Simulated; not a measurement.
# Band structure of SiO₂ by PBEsol and r²SCAN

SiO₂, tetragonal, space group P4₂/mnm (No. 136), a = 4.195 Å and c = 2.678 Å. The same cell and path were run with PBEsol and r²SCAN. Each set has its zero at its own valence-band top.

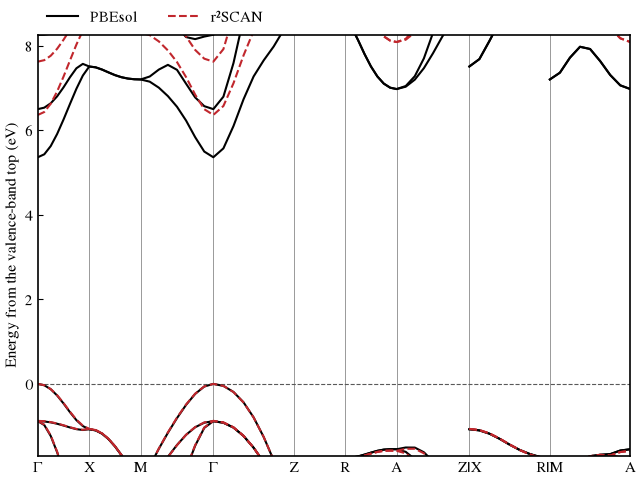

| functional | gap on the path (eV) | smallest vertical gap (eV) | valence top | conduction bottom |
| --- | --- | --- | --- | --- |
| PBEsol | 5.36 | 5.36 | Γ | Γ |
| r²SCAN | 6.37 | 6.37 | Γ | Γ |

r²SCAN gives the widest gap on this path, 6.37 eV, and PBEsol the narrowest, 5.36 eV: 1.01 eV apart. Both band edges stay at the same points.

Values given without a source come from calculations.

What the underlying runs cost (SCF, dense-mesh levels and bands, from a saved state, SiO2, 6 atoms, k-mesh 6×6×8, cutoff 600 eV, dense mesh 10×10×16), all on 4 threads of Arm Neoverse V1, shared host:

| level | wall time |
| --- | --- |
| PBEsol | 5.7 s |
| r2SCAN | 8.6 s |

Each time is that of one step. Some steps read the files of earlier runs, which need not all be listed here.
